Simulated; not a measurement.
# C₃H₈N radical: a spread of methods and bases, part 2 of 2

Gaussian basis; the settings change from run to run.

### Step 9. B3LYP/6-31G

Options: D4 dispersion.

File in.yaml:

```yaml
crystal:
  periodic: [false, false, false]
  atoms:
    - {symbol: C, position_ang: [-1.555872, 0.530796, 0.801528]}
    - {symbol: C, position_ang: [-0.437546, -0.252640, 0.147433]}
    - {symbol: N, position_ang: [0.682939, 0.574877, -0.174287]}
    - {symbol: C, position_ang: [1.738272, -0.160744, -0.791790]}
    - {symbol: H, position_ang: [-1.906263, 1.324116, 0.138613]}
    - {symbol: H, position_ang: [-1.206673, 0.996340, 1.725096]}
    - {symbol: H, position_ang: [-2.401526, -0.118359, 1.040082]}
    - {symbol: H, position_ang: [-0.799853, -0.751092, -0.768781]}
    - {symbol: H, position_ang: [-0.107696, -1.076202, 0.804873]}
    - {symbol: H, position_ang: [2.583214, 0.491234, -1.017374]}
    - {symbol: H, position_ang: [2.088302, -0.980096, -0.144152]}
    - {symbol: H, position_ang: [1.399901, -0.633527, -1.727341]}
basis:
  gaussian: {orbitals: 6-31G}
magnetization: {spin_polarized: true, initial_magnetization: 1}
hamiltonian: {xc: {name: B3LYP}, dispersion: d4}
output: {forces: true}
```

Run with:

```bash
$ dft run in.yaml --threads 4 --pin off --events-out ev --progress --plain --max-ram 10444MiB
```

What it wrote (excerpt; [...] marks lines left out):

```text
Functional definition: B3LYP
  name "B3LYP"
  cite "Stephens, Devlin, Chabalowski & Frisch, J. Phys. Chem. 98, 11623 (1994) doi:10.1021/j100096a001"
  cite "Becke, Phys. Rev. A 38, 3098 (1988) doi:10.1103/PhysRevA.38.3098"
  cite "Lee, Yang & Parr, Phys. Rev. B 37, 785 (1988) doi:10.1103/PhysRevB.37.785"
  cite "Vosko, Wilk & Nusair, Can. J. Phys. 58, 1200 (1980) doi:10.1139/p80-159"
[...]
769 factors; integrals over basis functions are off by at most 1.9e-4 eV
[...]
mean field -4728.62783640 eV, -173.7738678087 hartree, gradient 7.2e-5 eV, S^2 0.753279; 0 other end points of the search recorded, 0 dependent functions left out
[...]
reference -4728.62802745 eV, -173.7738748297 hartree; 17, 16 occupied and 35, 36 virtual orbitals, 769 factors
Total energy: -4728.90420107 eV, -173.7840240230 hartree
[...]
Atom 2 at     0.682939     0.574877    -0.174287 Å, force     0.041476     0.993865     0.189441 eV/Å
Atom 3 at     1.738272    -0.160744    -0.791790 Å, force     0.768932    -0.269023    -0.393346 eV/Å
Atom 4 at    -1.906263     1.324116     0.138613 Å, force    -0.033246     0.090341    -0.065285 eV/Å
Atom 5 at    -1.206673     0.996340     1.725096 Å, force     0.033251     0.057926     0.094539 eV/Å
Atom 6 at    -2.401526    -0.118359     1.040082 Å, force    -0.096498    -0.064741     0.030061 eV/Å
Atom 7 at    -0.799853    -0.751092    -0.768781 Å, force    -0.098928    -0.094972    -0.093861 eV/Å
Atom 8 at    -0.107696    -1.076202     0.804873 Å, force    -0.015372    -0.133220     0.094722 eV/Å
Atom 9 at     2.583214     0.491234    -1.017374 Å, force     0.054393     0.009031    -0.021455 eV/Å
Atom 10 at     2.088302    -0.980096    -0.144152 Å, force     0.096682    -0.111063     0.037279 eV/Å
Atom 11 at     1.399901    -0.633527    -1.727341 Å, force     0.022715    -0.076082    -0.131619 eV/Å
Dipole moment:    -0.010621    -0.382957    -0.075569 e Å
```

It took 0.75 s on 4 threads of Intel Xeon Platinum 8559C, shared host.

Largest force 1.013 eV/Å, dipole 1.88 D, ⟨S²⟩ 0.753.

### Step 10. wB97/aug-cc-pVTZ

Set apart from the defaults: the search for lower states set to light.

in.yaml: that of step 9 with these lines changed.

```diff
@@ -16,5 +16,6 @@
 basis:
-  gaussian: {orbitals: 6-31G}
+  gaussian: {orbitals: aug-cc-pVTZ}
 magnetization: {spin_polarized: true, initial_magnetization: 1}
-hamiltonian: {xc: {name: B3LYP}, dispersion: d4}
+hamiltonian: {xc: {name: wB97}}
+scf: {lower_state_search: light}
 output: {forces: true}
```

The command is unchanged.

What it wrote (excerpt; [...] marks lines left out):

```text
Functional definition: wB97
  name "wB97"
  cite "Chai & Head-Gordon, J. Chem. Phys. 128, 084106 (2008) doi:10.1063/1.2834918"
  cite "Becke, J. Chem. Phys. 107, 8554 (1997) doi:10.1063/1.475007"
[...]
  # The coefficients of nought are those of the uniform gas.
[...]
      + integral(e_c_pw_opposite_spin*poly(b97_u_opposite, 1, cos1, cos2, cos3, cos4))
1308 factors; their error is unknown
801 factors; integrals over basis functions are off by at most 3.0e-5 eV
[...]
mean field -4730.73974317 eV, -173.8514789510 hartree, gradient 2.7e-5 eV, S^2 0.755364; 0 other end points of the search recorded, 0 dependent functions left out
[...]
reference -4730.73972727 eV, -173.8514783668 hartree; 17, 16 occupied and 351, 352 virtual orbitals, 1308 factors
Total energy: -4730.73972727 eV, -173.8514783668 hartree
[...]
Atom 2 at     0.682939     0.574877    -0.174287 Å, force    -0.007114     0.165012     0.039410 eV/Å
Atom 3 at     1.738272    -0.160744    -0.791790 Å, force     0.232497    -0.150758    -0.134168 eV/Å
Atom 4 at    -1.906263     1.324116     0.138613 Å, force     0.010884    -0.006973    -0.003055 eV/Å
Atom 5 at    -1.206673     0.996340     1.725096 Å, force     0.005021    -0.005537    -0.007879 eV/Å
Atom 6 at    -2.401526    -0.118359     1.040082 Å, force     0.007678     0.004684    -0.001526 eV/Å
Atom 7 at    -0.799853    -0.751092    -0.768781 Å, force     0.027110     0.046171     0.011854 eV/Å
Atom 8 at    -0.107696    -1.076202     0.804873 Å, force     0.016434     0.052695    -0.012880 eV/Å
Atom 9 at     2.583214     0.491234    -1.017374 Å, force    -0.015429    -0.013514     0.003541 eV/Å
Atom 10 at     2.088302    -0.980096    -0.144152 Å, force    -0.030844     0.047243     0.006536 eV/Å
Atom 11 at     1.399901    -0.633527    -1.727341 Å, force    -0.019026     0.039583     0.033225 eV/Å
Dipole moment:    -0.017639    -0.350600    -0.065467 e Å
```

Run time: 12 s. Hardware: 4 threads of Intel Xeon Platinum 8559C, shared host; peak memory 1.3 GiB.

Largest force 0.308 eV/Å, dipole 1.72 D, ⟨S²⟩ 0.755.

### Step 11. The runs in one table

```csv
level,charge,multiplicity,geometry,functions,energy (eV),time
revPBE0/ANO-RCC-VTZP,0,2,shaken,232,-4731.513,3 s
B97/ANO-RCC-VTZP,0,2,relaxed,232,-4732.366,10 s
CAM-B3LYP/6-31G,0,2,relaxed,52,-4725.699,0.9 s
B3LYP5/def2-TZVPP,0,2,shaken,236,-4729.991,2.8 s
rPW86-PBE/aug-pcseg-2,0,2,shaken,368,-4739.604,18 s
B3LYP/ANO-RCC-VTZP,0,2,relaxed,232,-4734.597,6.5 s
rPW86-PBE/aug-cc-pVTZ,0,2,relaxed,368,-4742.645,11 s
B3LYP/6-31G,0,2,relaxed,52,-4728.904,0.75 s
wB97/aug-cc-pVTZ,0,2,relaxed,368,-4730.740,12 s
```

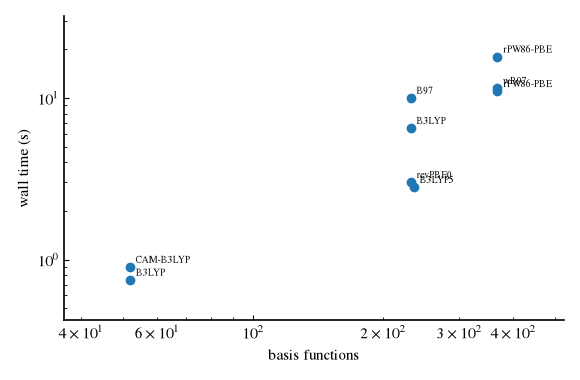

Wall time against the number of basis functions (shared host).

### Step 12. Outcome

This closing draws on all 2 parts.

| quantity | value |
| --- | --- |
| runs | 9 |
| quickest | B3LYP/6-31G, 0.75 s |
| slowest | rPW86-PBE/aug-pcseg-2, 18 s |
| spread of total energies, same state and geometry | 16.9 eV |
| dipole, same state and geometry | 1.60 to 1.94 D |

rPW86-PBE/aug-pcseg-2 took 24 times as long as B3LYP/6-31G. The jobs differ in tasks and options as well as level. Total energies at one charge and spin differ by 17 eV between levels, so only differences within one level mean anything. At the PBE0-D4/def2-TZVP geometry and in the same state, the sound runs without point charges leave forces up to 1.01 eV/Å (B3LYP/6-31G), against 5.4 eV/Å where the atoms were moved. At that geometry and state the dipole changes by 21 % between the lowest and highest value.
